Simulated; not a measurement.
# Li2O (Fm-3m): from the cell to its phonons, part 2 of 2

Wanted: vibrations and spectra of Li2O (Fm-3m); the cell is already relaxed. After the zone centre comes a 4×4×4 q mesh on a 8×8×8 k mesh.

DFT PBE, scalar-relativistic, plane waves, PAW.

So far. Step 2 (Zone-centre response): Before it was imposed, the acoustic sum rule was missed by 5.1e-4 eV/Å² and the charge sum rule by 3.5e-6 e. Small misses are needed for a sound result but don't prove that mesh and cutoff are converged. The lowest optical mode is real, 422 cm⁻¹.

## 3. Response at finite wavevector

Stability and thermal properties need the whole zone. Linear response on a 4×4×4 q mesh gives force constants as far as a supercell of that size would, and the tensors from the zone-centre run are typed in so that the long-range dipole term is interpolated apart.

File input.yaml:

```yaml
crystal:
  lattice:
    - [0.0, 2.3130253884, 2.3130253884]
    - [2.3130253884, 0.0, 2.3130253884]
    - [2.3130253884, 2.3130253884, 0.0]
  atoms:
    - { symbol: Li, position: [0.25, 0.25, 0.25] }
    - { symbol: Li, position: [0.75, 0.75, 0.75] }
    - { symbol: O, position: [0.0, 0.0, 0.0] }
kpoints:
  mp_grid: { grid: [8, 8, 8] }
hamiltonian:
  xc: pbe
scf:
  occupations: { method: fixed }
output:
  eigenvalues: true
phonons:
  method: dfpt
  qmesh: [4, 4, 4]
  temperatures: { t_max: 1000, t_step: 50 }
  qpath:
    path:
      - [[0.0, 0.0, 0.0], [0.5, 0.0, 0.5], [0.625, 0.25, 0.625]]
      - [[0.375, 0.375, 0.75], [0.0, 0.0, 0.0], [0.5, 0.5, 0.5], [0.5, 0.25, 0.75], [0.5, 0.0, 0.5]]
    npoints: 10
  non_analytic_term:
    high_frequency_dielectric_tensor: [[2.916, 0.0, 0.0], [0.0, 2.916, 0.0], [0.0, 0.0, 2.916]]
    born_effective_charges:
      - { species: Li, tensor: [[0.9052, 0.0, 0.0], [0.0, 0.9052, 0.0], [0.0, 0.0, 0.9052]] }
      - { species: Li, tensor: [[0.9052, 0.0, 0.0], [0.0, 0.9052, 0.0], [0.0, 0.0, 0.9052]] }
      - { species: O, tensor: [[-1.8105, 0.0, 0.0], [0.0, -1.8105, 0.0], [0.0, 0.0, -1.8105]] }
    source: "zone-centre run at this cell"
```

The run is started by

```bash
$ dft run input.yaml --threads 4 --pin off --max-ram 7168MiB --backend cpu --events-out ev --progress --plain --runs-dir out
```

Numbers of over 12 decimals in the logs are rounded to 6 here.

Log:

```text
Warning: phonons: the dynamical matrix that this run interpolates holds no multipole term above the dipole-dipole one, and a site of this crystal is no centre of inversion, so its interpolated transverse optical and acoustic branches and sound speeds can stay off near Gamma, and the density of states and the thermodynamics with them. What a run solves at a wave vector of phonons.qpoints, Gamma apart, where the deck admits one, is free of this, and under fd what a larger phonons.supercell samples
[...]
Crystal: 3 atoms, lattice volume = 24.750 Å³
Basis set: ecut = 420 eV, 531 PW (Γ), exchange–correlation on 48×48×48 points (8 copies of the dense FFT grid, shifted against one another)
Bands: 10, of which v1, the nominal top of the filled ones, is band 6 counted from 1 (5 counted from 0)
Symmetry: 48 space group operations
k-points: 29 of 512
[...]
SCF iter   1: F=—  HF=-979.862842 eV  |F-HF|=—  |Δ(HF+E_count)|=         —  Δρ=4.86e-4  dr2=9.11e-6  ethr=1.77e-3  ⟨swp⟩=4.0  Hψ=1512  notcnv=0  defer=35
[...]
SCF iter  10: F=-979.862748 eV  HF=-979.862748 eV  |F-HF|=1.14e-13  |Δ(HF+E_count)|=  7.28e-12  Δρ=5.40e-9  dr2=4.72e-15  ethr=1.00e-12  ⟨swp⟩=4.1  Hψ=873  notcnv=0
SCF 1 converged in 10 iterations: F = -979.862748 eV  dr2 = 4.72e-15
[...]
NSCF: frozen V_eff on 29 k-points
[...]
DFPT response loops at q = (0, 0, 0) (fractional): preconditioner auto → none (the input reference at scf.mixing.eps_inf says where Resta's filter doesn't serve); β = 0.50; Broyden in place of MSR1
[...]
SCF converged after 10 iterations
Free energy (F): -979.862748 eV
[...]
Internal energy: -979.862748 eV  (E = F + TS)
E sigma→0 (E₀):  -979.862748 eV
Fermi energy:    2.901393 eV
[...]
--- Band table (eV; the first three rows and the last of 29) ---
[...]
--- Phonons (Γ-DFPT): 2 representative perturbations + reference (Σ response iterations 7) ---
  ASR residual: 7.396e-5 → 0.000e0 eV/Å²; symmetrization residual: 8.770e-7 eV/Å²
  ASR residual per site (eV/Å²): 7.26e-5 7.26e-5 7.40e-5
  Γ frequencies (cm⁻¹): 0.00 0.00 0.00 422.20 422.20 422.20 519.42 519.42 519.42
--- Phonons (arbitrary-q DFPT): 8 irreducible q on the 4×4×4 mesh ---
  q = [0.0000, 0.0000, 0.0000] (star 1, of the zone-centre solve; hermiticity 3.60e-7, symmetrization 2.08e-13): -0.00 -0.00 0.00 422.20 422.20 422.20 519.42 519.42 519.42
  q = [0.0000, 0.0000, 0.2500] (star 8, 2 solved perturbations on 288 of 512 k-point pairs; hermiticity 1.35e-7, symmetrization 3.91e-14): 183.95 183.95 257.79 424.68 424.68 497.20 497.20 519.70 652.04
[...]
q = [0.0000, 0.2500, 0.2500] (star 6, 4 solved perturbations in 528 linear systems a pass and spin channel, the states on 164 of 512 k-point pairs; hermiticity 1.27e-7, symmetrization 9.02e-15): 173.06 173.06 326.86 396.90 396.90 398.54 547.27 547.27 699.66
[...]
sum rule: each row above includes the acoustic sum rule's correction from the zone centre's row sums; it moved no ω² by more than (1.69 cm⁻¹)²
  mesh force constants: q→R imaginary residual 4.27e-18; ASR residual 7.396e-5 → 0.000e0 eV/Å²; symmetrization residual 1.066e-14 eV/Å²
  interpolated dispersion: 63 rows × 9 modes
  density of states and harmonic sums: on the 24×24×24 q-mesh, interpolated from the force constants of a 4×4×4 supercell (with the dipole–dipole term of supplied tensors)
  largest difference from the sums on the solved wave vectors: F 8.81e-3 eV, S 1.29e-5 and C_V 3.96e-6 eV/K
  zero-point energy: 0.233998 eV/cell   skipped modes (ω ≤ 0): 3   left out of the sums: 2.41e-5 of the cell's modes: C_V's classical limit lies that fraction below 3 k_B per atom; for a crystal, a wire or a layer, F and S can be off by more, and a phonons.interpolated_qmesh denser along its periods is the remedy for the sampling
```

The job ended after 22 s (4 threads of Arm Neoverse V2, shared host; peak memory 0.61 GiB).

Numbers from this step:

```yaml
sum_rule_residual_before_enforcement: 7.40e-5 eV/Å²
lowest_frequency_on_the_path: 0 cm⁻¹
highest_frequency_on_the_path_or_at_a_solved_wavevector: 714.4 cm⁻¹
mean_frequency: 419.4 cm⁻¹
debye_temperature_second_moment: 819 K
logarithmic_mean_frequency: 394.7 cm⁻¹
lowest_mode_on_the_q_mesh_acoustic_modes_at_gamma_apart: 173.1 cm⁻¹
zero_point_energy_per_atom: 78 meV
heat_capacity_at_300_k: 17.84 J/(mol atoms K)
vibrational_entropy_at_300_k: 13.08 J/(mol atoms K)
```

Frequencies (cm⁻¹) solved at each irreducible wavevector; negative means imaginary. Frequencies by wavevector, by row:

```
q in reciprocal lattice units  star  mode 1  mode 2  mode 3  mode 4  mode 5  mode 6  mode 7  mode 8  mode 9
                        0 0 0     1       0       0       0   422.2   422.2   422.2   519.4   519.4   519.4
                     0 0 0.25     8   183.9   183.9   257.8   424.7   424.7   497.2   497.2   519.7     652
                     0 0 -0.5     4     275     275   394.2   440.1   440.1   452.9   452.9   554.7   557.3
                  0 0.25 0.25     6   173.1   173.1   326.9   396.9   396.9   398.5   547.3   547.3   699.7
                  0 0.25 -0.5    24   275.2   292.7   313.3   369.4   375.3   442.8   536.5   563.6   659.1
                 0 0.25 -0.25    12     220   284.6   369.1   397.1   407.3   442.8   477.7   579.8   628.1
                  0 -0.5 -0.5     3   215.1   260.5   260.5   356.5   356.5   460.1   573.5   573.5   714.4
              0.25 -0.5 -0.25     6   233.1   244.4   362.4   409.5   409.5     451     451   625.2     648
```

Interpolated from a 4×4×4 q mesh, with the LO-TO term (at Γ the limit along the path; where Γ stands inside the path, tables give the limit on arrival). Phonon branches along the path, in cm⁻¹:

```
    point  branch 1  branch 2  branch 3  branch 4  branch 5  branch 6  branch 7  branch 8  branch 9
        Γ         0         0         0       422       422       519       519       519       692
        X       215       260       260       356       356       460       574       574       714
        U       227       311       326       339       396       440       544       574       671
jump to K       227       311       326       339       396       440       544       574       671
        Γ         0         0         0       422       422       519       519       519       692
        L       275       275       394       440       440       453       453       555       557
        W       233       244       362       410       410       451       451       625       648
        X       215       260       260       356       356       460       574       574       714
```

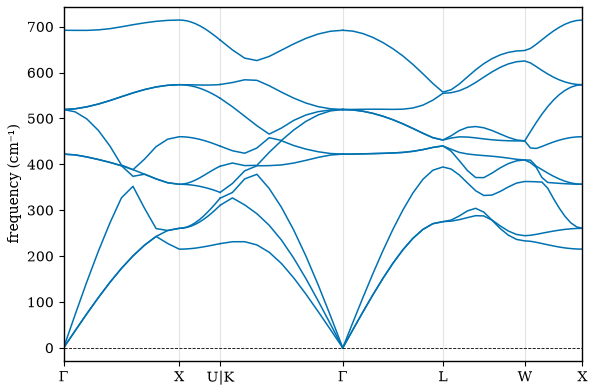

Phonon branches along the path.

The phonon density of states has structure finer than the step of the table below, so its rows give means over 50 cm⁻¹, whole bins alone (the curve runs from 5 to 715 cm⁻¹). Peaks (cm⁻¹: height): 255.0: 0.0222, 405.0: 0.0365, 445.0: 0.0314, 575.0: 0.0208, 645.0: 0.0130.

Tetrahedra on a 24×24×24 mesh, mean over bins of 10 cm-1. Interpolated from a 4×4×4 q mesh. Table of phonon density of states by wavenumber; means over each step:

```
wavenumber (cm⁻¹)  phonon density of states (1/cm⁻¹/cell)
               50                                  2.7e-4
              100                                 0.00109
              150                                 0.00276
              200                                 0.00691
              250                                  0.0207
              300                                  0.0159
              350                                  0.0195
              400                                  0.0309
              450                                  0.0227
              500                                  0.0140
              550                                  0.0171
              600                                  0.0116
              650                                  0.0114
```

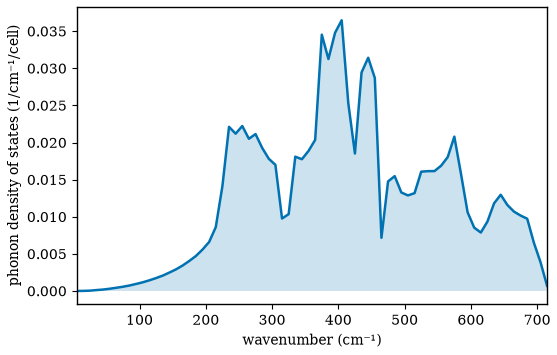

Phonon density of states against wavenumber.

The partial phonon density of states has structure finer than the step of the table below, so its rows give means over 50 cm⁻¹, whole bins alone (the curve runs from -10 to 746 cm⁻¹). Peaks (cm⁻¹: height): Li 237.1: 0.0165, 408.2: 0.0161, 455.8: 0.0172, 574.6: 0.0188, 645.9: 0.0107; O 284.7: 0.00919, 398.7: 0.0209, 441.5: 0.0170.

Phonopy on the run's constants, 21x21x21 mesh, Gaussian sigma 5.4 cm-1. Interpolated from a 4×4×4 q mesh. Partial phonon density of states against wavenumber; means over each step; values in 1/cm⁻¹/cell:

```
wavenumber (cm⁻¹)       Li        O
               50   1.4e-4   1.6e-4
              100   5.0e-4   5.6e-4
              150  0.00135  0.00140
              200  0.00420  0.00294
              250   0.0149  0.00558
              300  0.00869  0.00740
              350  0.00818   0.0115
              400   0.0138   0.0168
              450   0.0140  0.00890
              500   0.0132   5.5e-4
              550   0.0166   5.8e-4
              600   0.0107   8.8e-4
              650  0.00939  0.00185
              700  0.00434   9.0e-4
```

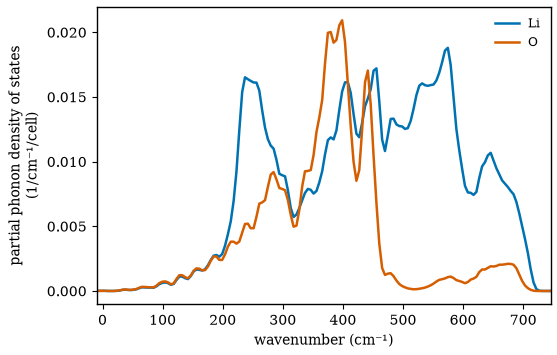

Partial phonon density of states, plotted against wavenumber.

Harmonic thermodynamic functions per atom, from the density of states. Interpolated from a 4×4×4 q mesh. Thermodynamic functions, by row:

```
T (K)  F_vib (meV/atom)  S (J/mol-atom/K)  C_V (J/mol-atom/K)
    0                78                 0                   0
   50             77.98              0.13               0.464
  100             77.67             1.318                3.85
  200             73.65             6.841               12.69
  300             63.29             13.08               17.84
  400              46.8             18.61               20.48
  500             24.99             23.35               21.93
  600             -1.38             27.43               22.78
  700             -31.7             30.99               23.32
  800            -65.48             34.13               23.69
  900            -102.3             36.94               23.94
 1000            -141.9             39.47               24.13
```

Harmonic mean-square displacement, third of the trace. Interpolated from a 4×4×4 q mesh. Mean square displacements, by row:

```
T (K)  Li1 U_eq (Å²)  Li2 U_eq (Å²)  O3 U_eq (Å²)
    0        0.00627        0.00627        0.0032
  100        0.00663        0.00663       0.00347
  300        0.01014        0.01014       0.00574
  600        0.01762        0.01762       0.01029
```

Symmetry leaves 8 wavevectors to solve. The lowest mode among them, the acoustic zeros apart, lies at q = (0, 0.25, 0.25) and is real, 173 cm⁻¹.

## 4. Finite displacements in a supercell

Finite displacements in a 2×2×2 supercell give force constants from forces alone. They are exact at the wavevectors that the supercell holds, where they check the linear-response result.

Changes to input.yaml since step 3:

```diff
@@ -18,4 +18,4 @@
 phonons:
-  method: dfpt
-  qmesh: [4, 4, 4]
+  method: fd
+  supercell: [2, 2, 2]
   temperatures: { t_max: 1000, t_step: 50 }
```

Log:

```text
[...]
Crystal: 24 atoms, lattice volume = 197.998 Å³
Basis set: ecut = 420 eV, 3839 PW (Γ), exchange–correlation on 90×90×90 points (8 copies of the dense FFT grid, shifted against one another)
Bands: 72, of which v1, the nominal top of the filled ones, is band 48 counted from 1 (47 counted from 0)
Symmetry: 384 space group operations
k-points: 8 of 64
[...]
SCF iter   1: F=—  HF=-7838.901983 eV  |F-HF|=—  |Δ(HF+E_count)|=         —  Δρ=5.60e-8  dr2=5.06e-12  ethr=1.00e-12  ⟨swp⟩=3.0  Hψ=1360  notcnv=0
[...]
SCF iter   2: F=-7838.901983 eV  HF=-7838.901983 eV  |F-HF|=3.64e-12  |Δ(HF+E_count)|=  1.82e-12  Δρ=1.69e-8  dr2=1.95e-13  ethr=1.00e-12  ⟨swp⟩=3.0  Hψ=1186  notcnv=0
SCF 1 converged in 2 iterations: F = -7838.901983 eV  dr2 = 1.95e-13
[...]
Symmetry: 8 space group operations
k-points: 13 of 64 (time reversal used)
iter 1 solved again at ethr=3.46e-9 eV; its pass at ethr=3.10e-3 eV (dr2=3.32e-6 eV) is discarded
[...]
SCF iter   7: F=-7838.901958 eV  HF=-7838.901958 eV  |F-HF|=1.82e-12  |Δ(HF+E_count)|=  7.19e-11  Δρ=4.89e-8  dr2=3.49e-12  ethr=1.00e-12  ⟨swp⟩=4.2  Hψ=2723  notcnv=0
SCF 2 converged in 7 iterations: F = -7838.901958 eV  dr2 = 3.49e-12
[...]
Symmetry: 2 space group operations
k-points: 24 of 64 (time reversal used)
[...]
SCF iter   8: F=-7838.901966 eV  HF=-7838.901966 eV  |F-HF|=9.09e-13  |Δ(HF+E_count)|=  4.18e-11  Δρ=4.07e-8  dr2=2.66e-12  ethr=1.00e-12  ⟨swp⟩=4.0  Hψ=5022  notcnv=0
SCF 3 converged in 8 iterations: F = -7838.901966 eV  dr2 = 2.66e-12
[...]
SCF converged after 2 iterations
Free energy (F): -7838.901983 eV
[...]
Internal energy: -7838.901983 eV  (E = F + TS)
E sigma→0 (E₀):  -7838.901983 eV
Fermi energy:    2.901392 eV
[...]
--- Band table (eV; the first three rows and the last of 8) ---
  k-point 0: bands = [... 44 lower, 2.4593, 2.9014, 2.9014, 2.9014, 7.8851, 7.8851, 7.8851, 8.1368, ... 20 higher]
  k-point 1: bands = [... 44 lower, 2.5180, 2.5180, 2.8308, 2.8308, 8.4699, 8.4699, 8.4699, 8.5557, ... 20 higher]
  k-point 2: bands = [... 44 lower, 2.6682, 2.6682, 2.6682, 2.6682, 9.5563, 9.5563, 9.8198, 9.8198, ... 20 higher]
  k-point 7: bands = [... 44 lower, 2.4798, 2.4798, 2.4798, 2.4798, 9.6450, 9.6450, 9.6450, 9.6450, ... 20 higher]
--- Phonons: 2 displaced members + reference (amplitude 0.0025 Å, Σ member SCF iterations 15) ---
  symmetry images taken by strict's conditions (phonons.symmetry_images: auto; settled by no image being taken that strict refuses)
  ASR residual: 2.397e-4 → 0.000e0 eV/Å²; symmetrization residual: 1.111e-5 eV/Å²
  largest component of a force at the reference: 2.5e-17 eV/Å
  ASR residual per site (eV/Å²): 8.05e-5 8.05e-5 2.40e-4
  Γ frequencies (cm⁻¹): 0.00 0.00 0.00 422.20 422.20 422.20 519.42 519.42 519.42
[...]
```

Wall time 8.1 s (4 threads); peak memory 0.72 GiB; 30 s of CPU time.

This step gave:

* atoms in the supercell: 24
* sum-rule residual before enforcement: 2.40e-4 eV/Å²

Interpolated from a 2×2×2 supercell, rough between the solved points, with the LO-TO term (at Γ the limit along the path; where Γ stands inside the path, tables give the limit on arrival). Phonon branches along the path, in cm⁻¹:

```
    point  branch 1  branch 2  branch 3  branch 4  branch 5  branch 6  branch 7  branch 8  branch 9
        Γ         0         0         0       422       422       519       519       519       692
        X       215       260       260       356       356       460       574       574       714
        U       221       307       336       342       388       427       547       578       676
jump to K       221       307       336       342       388       427       547       578       676
        Γ         0         0         0       422       422       519       519       519       692
        L       275       275       394       440       440       453       453       555       557
        W       212       258       360       402       402       450       450       636       652
        X       215       260       260       356       356       460       574       574       714
```

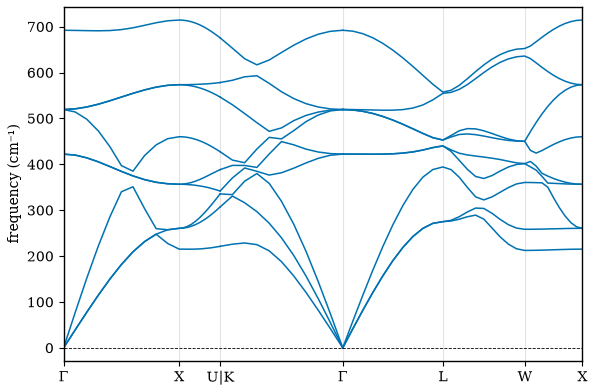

Phonon branches along the path.

The phonon density of states has structure finer than the step of the table below, so its rows give means over 50 cm⁻¹, whole bins alone (the curve runs from 5 to 715 cm⁻¹). Peaks (cm⁻¹: height): 235.0: 0.0210, 265.0: 0.0224, 375.0: 0.0398, 435.0: 0.0317, 575.0: 0.0176.

Tetrahedra on a 24×24×24 mesh, mean over bins of 10 cm-1. Interpolated from a 2×2×2 supercell, rough between the solved points. The phonon density of states by wavenumber; means over each step:

```
wavenumber (cm⁻¹)  phonon density of states (1/cm⁻¹/cell)
               50                                  2.3e-4
              100                                  9.5e-4
              150                                 0.00244
              200                                 0.00770
              250                                  0.0192
              300                                  0.0169
              350                                  0.0226
              400                                  0.0295
              450                                  0.0212
              500                                  0.0140
              550                                  0.0159
              600                                  0.0132
              650                                  0.0111
```

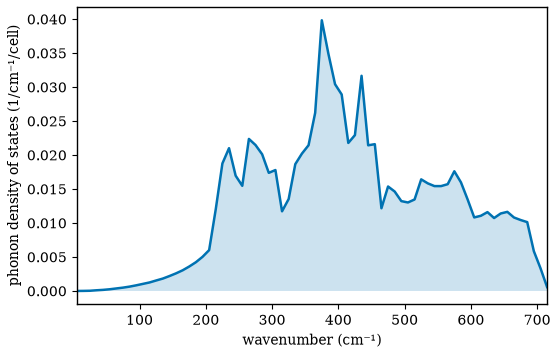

Phonon density of states against wavenumber.

At Γ the two methods differ by at most 0.0 cm⁻¹.

## 5. Results

```
space group (within 0.01 Å)                             : Fm-3m
volume per atom                                         : 8.25 Å³
gap on the k-mesh                                       : 4.98 eV
highest optical mode at the zone centre (no LO-TO term) : 519 cm⁻¹
top of the zone-centre spectrum with the field          : 692 cm⁻¹
lowest optical zone-centre mode                         : 422 cm⁻¹
mean high-frequency dielectric constant                 : 2.92
mean static dielectric constant                         : 7.84
largest Born charge (third of the trace)                : -1.81 e
lowest mode on the q mesh (acoustic modes at Γ apart)   : 173 cm⁻¹
highest frequency on the path or at a solved wavevector : 714 cm⁻¹
zero-point energy per atom                              : 78 meV
heat capacity at 300 K                                  : 17.8 J/(mol atoms K)
vibrational entropy at 300 K                            : 13.1 J/(mol atoms K)
Debye temperature (second moment)                       : 819 K
imaginary modes on the 4×4×4 q mesh                     : none
```

The structure is a minimum as far as tested: no mode is imaginary at the 8 irreducible wavevectors of the 4×4×4 mesh, and the softest away from the acoustic zeros lies at 173 cm⁻¹. Without the field, the optical modes at Γ span 422 to 519 cm⁻¹. The highest mode in this list at Γ, 519.4 cm⁻¹, is mostly motion of Li (100 % of the kinetic energy). With the macroscopic field of the longitudinal modes the top of the zone-centre spectrum lies at 692 cm⁻¹, against 519 cm⁻¹ without it. Lattice motion raises the mean dielectric constant from 2.916 to 7.835. The strongest infrared line is at 422 cm⁻¹. Finite displacements and linear response differ by 0.0 cm⁻¹ in the highest zone-centre mode. The program warns that the interpolation holds no quadrupole term, so branches close to Γ can be off in this crystal. These are harmonic frequencies at zero temperature: anharmonic shifts, linewidths and thermal expansion are left out.

Calculation against experiment:

```
              quantity  measured      PBE, PAW
Raman mode, T2g (cm⁻¹)       520  519 (-0.1 %)
```

Measured values from arxiv:2306.08735 (2023).

**Verdict.** The Raman mode is off by -0.1 %: good agreement. The grades are ours: good and fair within 3 and 7 % for the Raman mode. For Raman mode the calculation has a static lattice, without zero-point motion or thermal motion.

[Logs are printed without paths, hosts, clocks, repeated set-up lines and the standing remarks that a program may print on its own settings, such as how far it seeks lower states.]

[Hosts, paths, dates, database ids (printed as entryN), source tags and the programs' standing remarks are cut or masked in the printed files.]
